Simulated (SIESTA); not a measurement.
## A series of single points on SbS2

System: SbS2 (I-42d, 6 atoms in the cell).
Method: Kohn-Sham DFT of a periodic cell, LDA, PseudoDojo 0.4 standard, converted to PSML, no spin polarisation (SIESTA 5.4.2).

The 7 runs differ only in the geometry, by an even scaling of the cell at fixed fractional positions. The structure derives from a Materials Project entry.

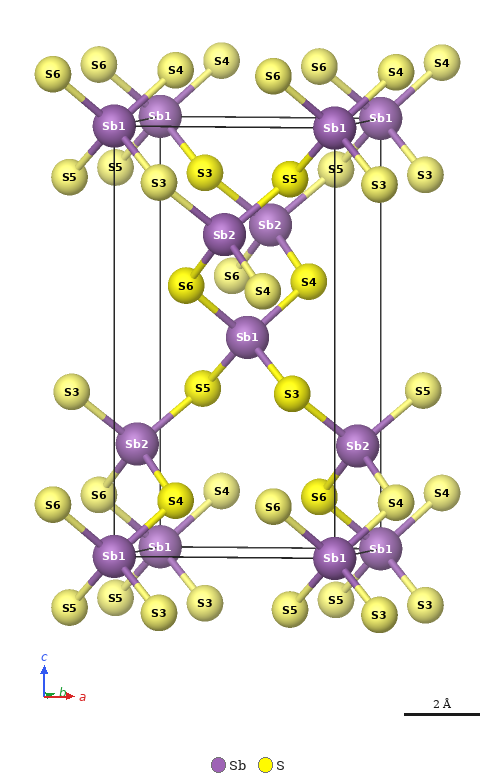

Figure 1. The structure of run 4 (ball-and-stick view of the cell 2 times as large as that of the calculation, set on its symmetry axes, seen at an oblique angle; neighbours outside the cell are drawn fainter; atoms are numbered from 1 in the order of the input). An atom can appear more than once, as a periodic image.

## Input of run 4
```
SystemName                      SbS2
SystemLabel                     SbS2
NumberOfSpecies                 2
NumberOfAtoms                   6
%block ChemicalSpeciesLabel
  1  51 Sb
  2  16 S
%endblock ChemicalSpeciesLabel

LatticeConstant                 1.0 Ang
%block LatticeVectors
    -3.0307150000     3.0307150000     5.7975970000
     3.0307150000    -3.0307150000     5.7975970000
     3.0307150000     3.0307150000    -5.7975970000
%endblock LatticeVectors
AtomicCoordinatesFormat         Fractional
%block AtomicCoordinatesAndAtomicSpecies
     0.0000000000     0.0000000000     0.0000000000  1  Sb
     0.7500000000     0.2500000000     0.5000000000  1  Sb
     0.6490290000     0.1250000000     0.0240290000  2  S
     0.3750000000     0.3509710000     0.4759710000  2  S
     0.1009710000     0.6250000000     0.9759710000  2  S
     0.8750000000     0.8990290000     0.5240290000  2  S
%endblock AtomicCoordinatesAndAtomicSpecies

%block kgrid.MonkhorstPack
    4   0   0  0.0
    0   4   0  0.0
    0   0   4  0.0
%endblock kgrid.MonkhorstPack
XC.Functional                   LDA
XC.Authors                      PW92
PAO.BasisSize                   DZP
PAO.EnergyShift                 0.003 Ry
Mesh.Cutoff                     500 Ry
OccupationFunction              FD
ElectronicTemperature           0.05 eV
MaxSCFIterations                120
SCF.MustConverge                false
SCF.Mixer.Method                Pulay
SCF.Mixer.Weight                0.25
SCF.Mixer.History               8
SCF.DM.Tolerance                5.0e-05
SCF.H.Tolerance                 1.0e-03 eV
WriteForces                     true
Charge.Mulliken                 end
%block PAO.Basis
  Sb 4
  n=5 0 2
    5.972 0.000
  n=5 1 2
    7.827 0.000
  n=4 2 2
    3.490 0.000
  n=5 2 1
    7.827
%endblock PAO.Basis
```

Command:
```bash
siesta < SbS2.fdf > SbS2.out 2>&1
```

Lattice vectors (Å) and fractional positions of run 4:
```
  -3.030715    3.030715    5.797597
   3.030715   -3.030715    5.797597
   3.030715    3.030715   -5.797597
Sb  0.000000  0.000000  0.000000
Sb  0.750000  0.250000  0.500000
S   0.649029  0.125000  0.024029
S   0.375000  0.350971  0.475971
S   0.100971  0.625000  0.975971
S   0.875000  0.899029  0.524029
```

Run 3 differs from it as follows:
```diff
-    -3.0307150000     3.0307150000     5.7975970000
-     3.0307150000    -3.0307150000     5.7975970000
-     3.0307150000     3.0307150000    -5.7975970000
+    -3.0103740180     3.0103740180     5.7586857806
+     3.0103740180    -3.0103740180     5.7586857806
+     3.0103740180     3.0103740180    -5.7586857806
```

## Results, with one run withheld

```tsv
run	volume per atom (Å³)	free energy per atom, from the lowest run given (meV)	pressure (GPa)
1	33.371	5.21	1.70
2	34.081	0.00	0.68
3	34.791	?	?
4	35.502	1.97	−1.06
5	36.212	8.32	−1.79
6	36.922	17.74	−2.45
7	37.632	29.93	−3.04
```

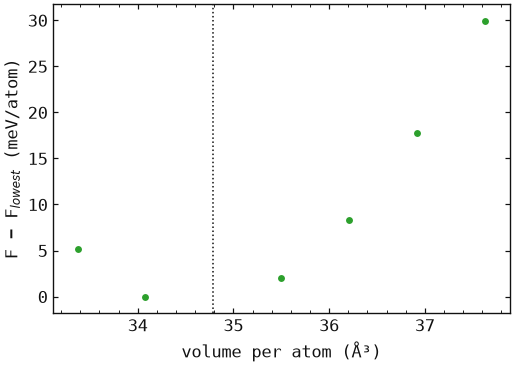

Figure 2. Free energy per atom of the runs given; the dotted line marks run 3.

Estimate the energy of run 3 from the others.

A cubic polynomial in V^(−2/3) (the Birch–Murnaghan form), fitted to the 6 runs given, misses them by under 0.01 meV per atom. With x = V^(−2/3) − 0.09246 Å⁻², it reads F = 2.4293 − 4070.6 x + 1.1774e+06 x² + 2.1321e+06 x³ (meV per atom). At run 3 it gives −0.93 meV per atom, and the run itself gives −0.93. The slope of the fit gives a pressure −dF/dV of −0.24 GPa there, and the run prints −0.24 GPa. The fit has its minimum at 34.599 Å³ per atom, where V d²F/dV² gives 43.4 GPa. Cell shape and fractional positions are held, so this is the stiffness under even scaling; the relaxed bulk modulus wasn't computed.

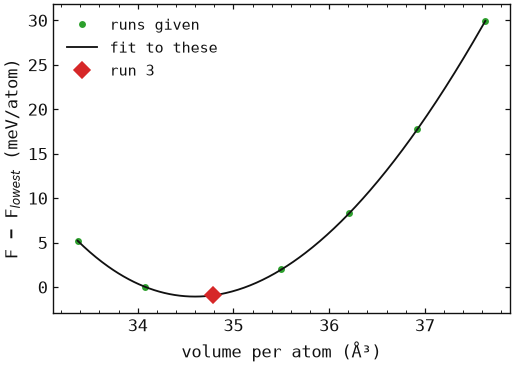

Figure 3. The fit and the withheld run.

## Some lines of the output (run 3)
```
[...]
outcell: Cell volume (Ang**3)        :    208.7489
stepf: Fermi-Dirac step function
siesta: Etot    =     -6135.128839
siesta: FreeEng =     -6135.152850
        iscf     Eharris(eV)        E_KS(eV)     FreeEng(eV)     dDmax    Ef(eV) dHmax(eV)
siesta: E_KS(eV) =            -6138.0665
siesta: E_KS - E_eggbox =     -6138.0665
siesta: Etot    =     -6138.066451
siesta: FreeEng =     -6138.111025
siesta:         Fermi =      -5.029118
siesta: Cell volume =        208.748944 Ang**3
    Orbital volume contribution        =           4.540067 eV
```

Notes: Points of doubt noted for this run: mulliken charges of long orbitals. With a small basis of atomic orbitals these values can differ much from converged plane-wave results.

Timing: 7 timed runs behind this (LDA single point; inputs of 6 atoms) took 27 to 35 s of wall time each (median 29 s), on one thread of Arm Neoverse V2. Launch command of the longest: `siesta SbS2.fdf > SbS2.out 2>&1`. The hosts were shared with other jobs, which can slow a run.
